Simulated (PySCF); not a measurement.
# diaminoborane (BN₂H₅): NMR shifts, electronic excitations and K edges in gas and solvents

Aim: compute the NMR shifts, electronic excitations and K edges of diaminoborane (BN₂H₅) (`NBN`), and see what a dielectric continuum does where one was used.

The runs use PySCF 2.14.0, with density-fitted response routines of our own; the level of theory stands in each step. All values are computed, except where a source is named. Atoms are numbered from 0 throughout.

**Experimental background.**

NIST CCCBDB Release 22 (SRD 101), experimental dipoles reports, for the gas: dipole moment 1.245 D.

The runs below are set against these values where they give the same quantity.

### Step 1. Starting geometry

8 atoms, charge 0, multiplicity 1; geometry from: GFN2-xTB. The atoms were then displaced at random by about 0.01 Å, so the start is not that level's minimum.

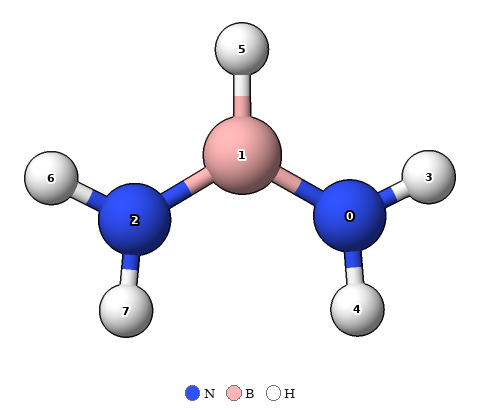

The starting geometry (nitrogen blue, boron pink, hydrogen white), atoms numbered; sticks join atoms by distance.

### Step 2. Relaxing the molecule at PBE0-D3(BJ)/def2-SVP

What the job is given:

```
{"job": {"xc": "PBE0", "basis": "def2-SVP", "d3": "d3bj", "grid": 1, "shake": 0.01, "kind": "geom"}, "charge": 0, "multiplicity": 1}
N     -1.197960    -0.107570    -0.124410
B      0.076350    -0.441950     0.252210
N      1.144130     0.392590    -0.070530
H     -1.993600    -0.636410     0.072650
H     -1.439320     0.754440    -0.640400
H      0.259270    -1.429920     0.840350
H      2.122730     0.184300     0.186810
H      1.083520     1.265380    -0.569140
```

Launch:

```bash
OMP_NUM_THREADS=1 python probes_run.py task.json out
```

This one command runs all jobs of the session in turn.

The log of the run:

```text
step   0  E = -137.17444662  max force = 0.043677
step   1  E = -137.17928878  max force = 0.004282
step   2  E = -137.17968978  max force = 0.003553
step   3  E = -137.17991960  max force = 0.001736
step   4  E = -137.17992855  max force = 0.001916
step   5  E = -137.17995502  max force = 0.001423
step   6  E = -137.17998206  max force = 0.000843
step   7  E = -137.18001080  max force = 0.000370
step   8  E = -137.18001787  max force = 0.000203
optimisation converged
```

Run time: 9.1 s. Hardware: 1 thread of Arm Neoverse V1, shared host; peak memory 0.3 GiB.

Relaxation path:

| step | energy from step 0 (eV) | largest force component (eV/Å) |
| --- | --- | --- |
| 0 | 0.0000 | 2.2460 |
| 1 | -0.1318 | 0.2202 |
| 2 | -0.1427 | 0.1827 |
| 3 | -0.1489 | 0.0893 |
| 4 | -0.1492 | 0.0985 |
| 5 | -0.1499 | 0.0732 |
| 6 | -0.1506 | 0.0433 |
| 7 | -0.1514 | 0.0190 |
| 8 | -0.1516 | 0.0104 |

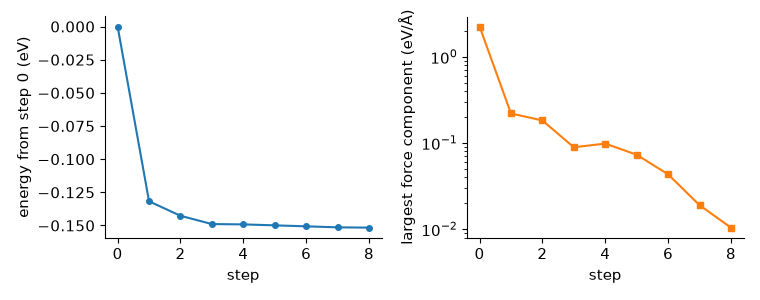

Energy and force, step by step.

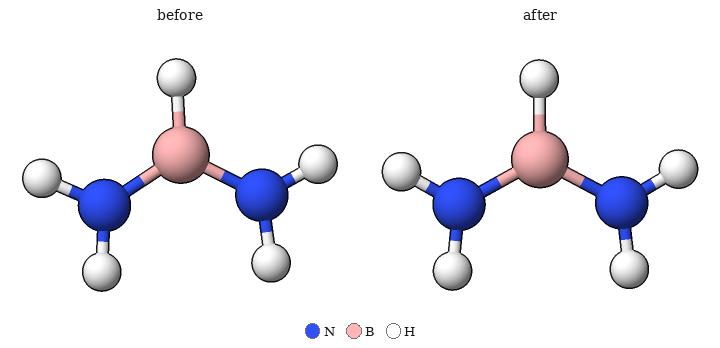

Before and after, at one scale.

Close pairs (by a distance rule), those that changed most:

| bond | before (Å) | after (Å) | change (Å) |
| --- | --- | --- | --- |
| B1–H5 | 1.164 | 1.214 | +0.049 |
| N0–B1 | 1.370 | 1.412 | +0.042 |
| N0–H3 | 0.975 | 1.008 | +0.033 |
| N2–H6 | 1.033 | 1.008 | -0.025 |
| N0–H4 | 1.033 | 1.011 | -0.023 |
| B1–N2 | 1.393 | 1.411 | +0.018 |
| N2–H7 | 1.007 | 1.011 | +0.004 |

The final coordinates are the input of the step that follows.

| at the end point | value |
| --- | --- |
| point group (found at 0.08 Å tolerance) | C2v |
| rotational constants (GHz, main isotopes) | 53.229, 9.025, 7.717 |
| dipole moment (D) | 1.56 |

### Step 3. Shielding tensors: PBE0/pcSseg-1 in chloroform

What the job is given:

```
{"job": {"kind": "nmr", "xc": "PBE0", "basis": "pcSseg-1", "solvent": "chloroform", "pop": true}, "charge": 0, "multiplicity": 1}
N     -1.229723    -0.074921    -0.225815
B      0.057927    -0.395885     0.255770
N      1.200755     0.393728     0.006075
H     -2.028437    -0.662696    -0.042614
H     -1.442631     0.731601    -0.796493
H      0.188531    -1.402171     0.921476
H      2.109895     0.142900     0.362960
H      1.198695     1.248176    -0.533800
```

Level: GIAO PBE0/pcSseg-1 NMR shielding, non-relativistic, IEF-PCM chloroform.

The log of the run:

```text
coarse grid: 6312 points
cycle   1  E = -137.2093318642  dE =  1.656e-01  |g| = 4.693e-01  |ddm| = 2.237e+00
cycle   2  E = -137.1931051488  dE =  1.623e-02  |g| = 5.629e-01  |ddm| = 6.607e-01
cycle   3  E = -137.2596098831  dE = -6.650e-02  |g| = 3.970e-02  |ddm| = 3.448e-01
cycle   4  E = -137.2599663098  dE = -3.564e-04  |g| = 1.246e-02  |ddm| = 3.649e-02
cycle   5  E = -137.2600062400  dE = -3.993e-05  |g| = 8.538e-04  |ddm| = 1.003e-02
cycle   6  E = -137.2600064564  dE = -2.164e-07  |g| = 1.407e-04  |ddm| = 9.411e-04
final grid: 60056 points
cycle   7  E = -137.2696866113  dE = -1.299e-05  |g| = 7.878e-03  |ddm| = 1.278e-02
cycle   8  E = -137.2696790465  dE =  7.565e-06  |g| = 1.012e-02  |ddm| = 9.986e-03
cycle   9  E = -137.2696994758  dE = -2.043e-05  |g| = 3.610e-04  |ddm| = 5.391e-03
cycle  10  E = -137.2696995127  dE = -3.694e-08  |g| = 9.046e-05  |ddm| = 3.667e-04
cycle  11  E = -137.2696995147  dE = -1.999e-09  |g| = 9.297e-06  |ddm| = 6.919e-05
cycle  12  E = -137.2696995147  dE = -1.933e-11  |g| = 3.518e-06  |ddm| = 8.877e-06
converged SCF energy = -137.2696995147

GIAO shielding tensors (ppm)
atom      isotropic    diamagn.    paramagn.     s11        s22        s33       span
  0 N      198.317     317.847    -119.530    137.413    212.921    244.618    107.205
  1 B       77.361     195.397    -118.035     40.393     77.544    114.147     73.754
  2 N      198.252     317.840    -119.588    137.255    212.926    244.576    107.321
  3 H       28.697      30.279      -1.582     23.371     25.200     37.520     14.148
  4 H       28.925      31.350      -2.425     23.521     26.023     37.232     13.712
  5 H       27.304      30.337      -3.034     25.584     27.535     28.792      3.208
  6 H       28.693      30.265      -1.572     23.371     25.195     37.514     14.143
  7 H       28.921      31.341      -2.420     23.516     26.023     37.224     13.708
```

It took 3.2 s on 1 thread of Arm Neoverse V1, shared host; peak memory 0.38 GiB.

Shifts follow as δ = σ(reference) − σ, with reference shieldings (ppm) from runs at the same level and on the same kind of geometry: ¹H TMS 31.25, ¹⁵N NH3 267.8, ¹¹B BF3·OEt2 101.2. The references are single molecules in the same continuum, so shifts against H2O, NH3, PH3, H3PO4 or CFCl3 are not on the usual liquid scales and can be off by tens of ppm. Atoms listed in one row are averaged.

| atoms | environment | σ (ppm) | δ (ppm) |
| --- | --- | --- | --- |
| H5 | hydrogen on a boron bonded to 2 N | 27.30 | 3.94 |
| H3, H4, H6, H7 | hydrogen on a nitrogen bonded to B | 28.81 | 2.44 |
| N0, N2 | nitrogen bonded to B, 2 H | 198.3 | 69.5 |
| B1 | boron bonded to 2 N, H | 77.4 | 23.8 |

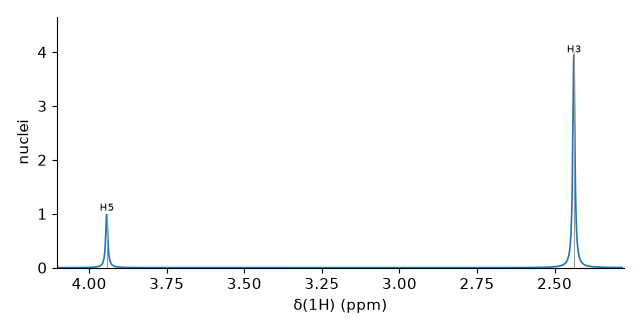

¹H lines at the computed shifts, without couplings. Lines are broadened to a width of 0.01 ppm (Lorentzian).

The run also stored atomic charges by several schemes (e):

| atoms | Mulliken | IAO | Hirshfeld | ESP fit |
| --- | --- | --- | --- | --- |
| N0, N2 | -0.50 | -0.59 | -0.27 | -1.08 |
| B1 | 0.27 | 0.13 | 0.11 | 0.62 |

Mulliken charges:

| atom | value (e) |
| --- | --- |
| N0 | -0.50 |
| B1 | 0.27 |
| N2 | -0.50 |
| H3 | 0.21 |
| H4 | 0.19 |
| H5 | -0.06 |
| H6 | 0.21 |
| H7 | 0.19 |

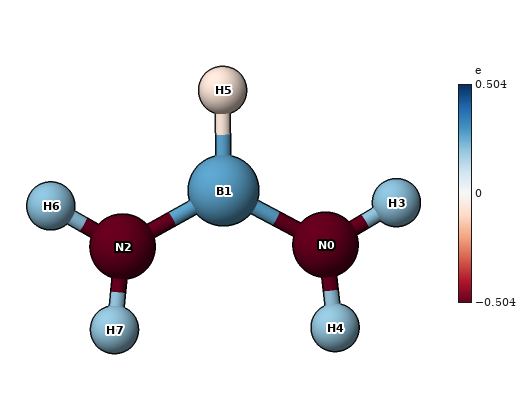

Mulliken charges, as colours on the atoms.

Mayer bond orders: N0–B1 1.26, B1–N2 1.26.

### Step 4. TDDFT and polarisability: B3LYP/def2-SVPD

The job, as its differences from that of step 3:

```diff
@@ -1,2 +1,2 @@
-{"job": {"kind": "nmr", "xc": "PBE0", "basis": "pcSseg-1", "solvent": "chloroform", "pop": true}, "charge": 0, "multiplicity": 1}
+{"job": {"kind": "uv", "xc": "B3LYP", "basis": "def2-SVPD", "dynamic": true, "nstates": 6, "ntriplets": 0}, "charge": 0, "multiplicity": 1}
 N     -1.229723    -0.074921    -0.225815
```

Method: TDDFT B3LYP/def2-SVPD, vertical, gas phase, core orbitals frozen in the response.

The log of the run:

```text
coarse grid: 6312 points
cycle   1  E = -137.2918573099  dE =  1.459e-01  |g| = 5.188e-01  |ddm| = 4.148e+00
cycle   2  E = -137.2340735653  dE =  5.778e-02  |g| = 7.307e-01  |ddm| = 1.281e+00
cycle   3  E = -137.3553552788  dE = -1.213e-01  |g| = 4.239e-02  |ddm| = 6.324e-01
cycle   4  E = -137.3557772181  dE = -4.219e-04  |g| = 1.580e-02  |ddm| = 1.008e-01
cycle   5  E = -137.3558453078  dE = -6.809e-05  |g| = 1.743e-03  |ddm| = 3.097e-02
cycle   6  E = -137.3558462412  dE = -9.334e-07  |g| = 3.665e-04  |ddm| = 3.930e-03
final grid: 60056 points
cycle   7  E = -137.3702154601  dE = -1.496e-05  |g| = 5.927e-03  |ddm| = 5.422e-02
cycle   8  E = -137.3702067713  dE =  8.689e-06  |g| = 8.761e-03  |ddm| = 1.099e-02
cycle   9  E = -137.3702230775  dE = -1.631e-05  |g| = 7.332e-05  |ddm| = 6.498e-03
cycle  10  E = -137.3702230784  dE = -9.813e-10  |g| = 5.621e-05  |ddm| = 3.351e-04
cycle  11  E = -137.3702230793  dE = -8.249e-10  |g| = 1.275e-05  |ddm| = 1.180e-04
converged SCF energy = -137.3702230793

Static polarisability (au): isotropic 34.725, principal 27.715 35.117 41.344

Singlet excitations
state   eV       nm        f      main configurations
  1   5.9224    209.3   0.00000   H->L 0.99
  2   6.8128    182.0   0.04817   H->L+1 0.97
  3   7.1792    172.7   0.00001   H->L+3 0.96
  4   7.6033    163.1   0.18295   H->L+2 0.95
  5   7.8798    157.3   0.04673   H-1->L 0.96
  6   8.3539    148.4   0.00002   H->L+5 0.88, H-1->L+3 0.10
```

It took 5.4 s on 1 thread of Arm Neoverse V1, shared host; peak memory 0.44 GiB.

Frontier orbitals and where they lie:

| orbital | eV | atoms |
| --- | --- | --- |
| HOMO−3 | -11.68 | N0 30 %, N2 30 %, B1 20 % |
| HOMO−2 | -9.06 | B1 39 %, H5 36 %, N2 10 % |
| HOMO−1 | -8.60 | N2 32 %, N0 32 %, B1 21 % |
| HOMO | -6.73 | N0 39 %, N2 39 %, B1 9 % |
| LUMO | 0.23 | B1 49 %, H7 9 %, H4 9 % |
| LUMO+1 | 1.13 | H3 16 %, H6 16 %, H4 14 % |
| LUMO+2 | 1.53 | B1 48 %, N2 16 %, N0 16 % |

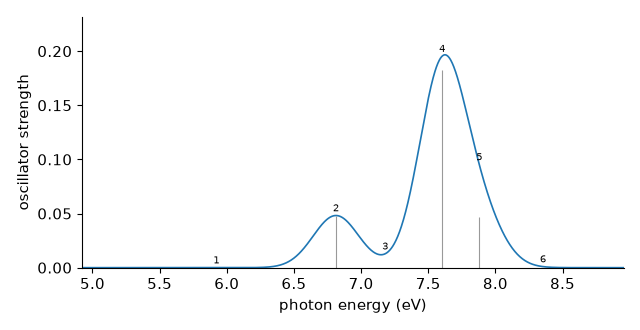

Absorption spectrum from the 6 singlet states computed; above the last one it falls off for lack of states. Lines are broadened to a width of 0.40 eV (Gaussian).

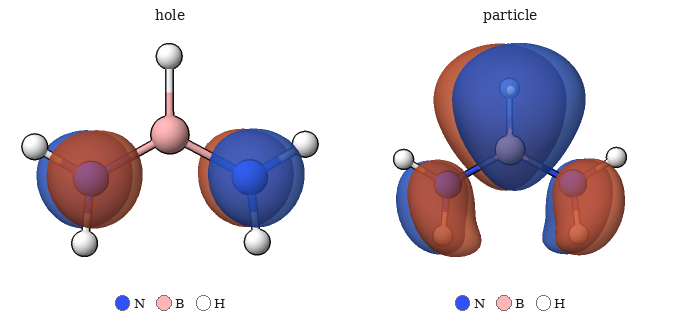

Leading natural transition orbitals of singlet state 4: the electron leaves the hole (left) for the particle orbital (right).

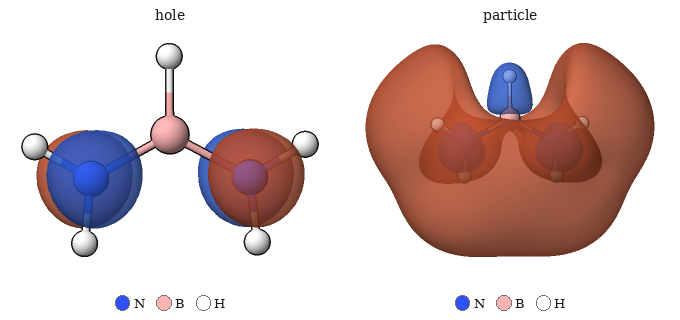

Leading natural transition orbitals of singlet state 1: the electron leaves the hole (left) for the particle orbital (right).

Ground-state properties from the same run:

| property | computed | measured |
| --- | --- | --- |
| dipole moment (D) | 1.37 | 1.25 |
| polarisability (Å³) | 5.15 | – |
| HOMO–LUMO gap (eV) | 6.96 | – |
| −ε(HOMO) (eV) | 6.73 | – |
| C6 with itself (au) | 495 | – |

Measured: gas; NIST CCCBDB Release 22 (SRD 101), experimental dipoles.

Orbitals, density, ELF and potential are computed afterwards from the orbital file.

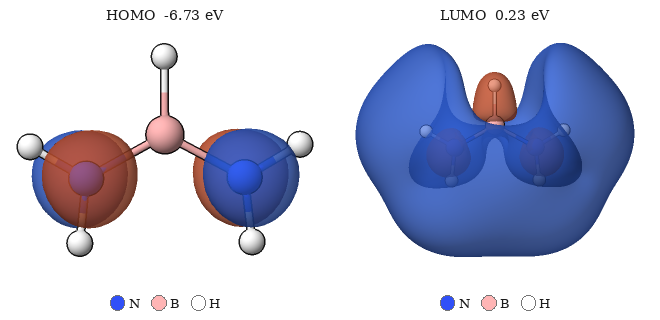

B3LYP/def2-SVPD orbitals near the gap, drawn at the value that encloses 70 % of each; the two colours are the two signs.

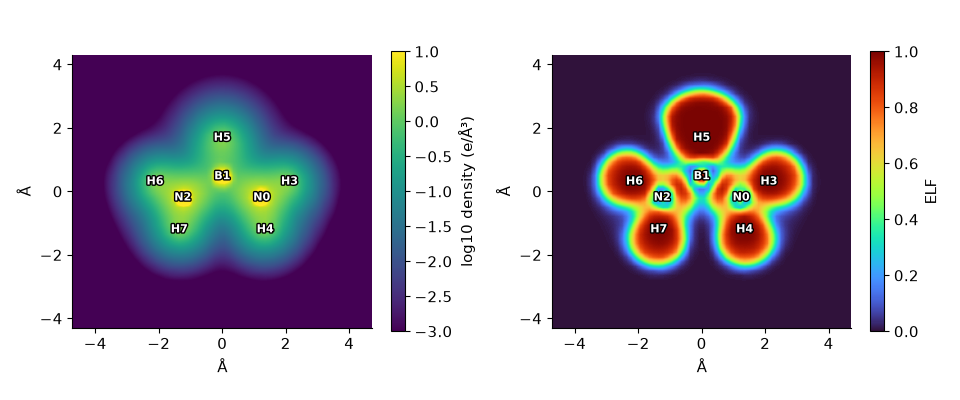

Density (left) and ELF (right) in a plane through or near 8 of the atoms.

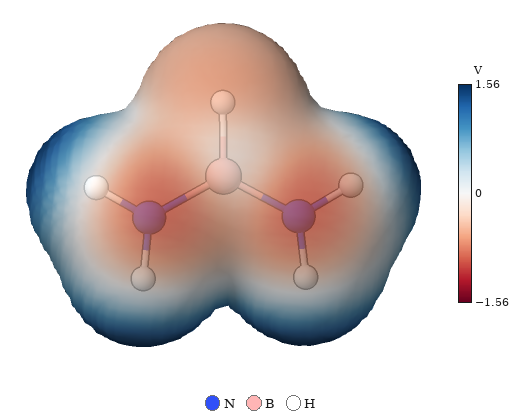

The potential that a unit positive charge feels on the 0.002 e/bohr³ surface, from -0.90 V near N0 to 1.56 V near H4.

(Part 1 of 2 ends here.)
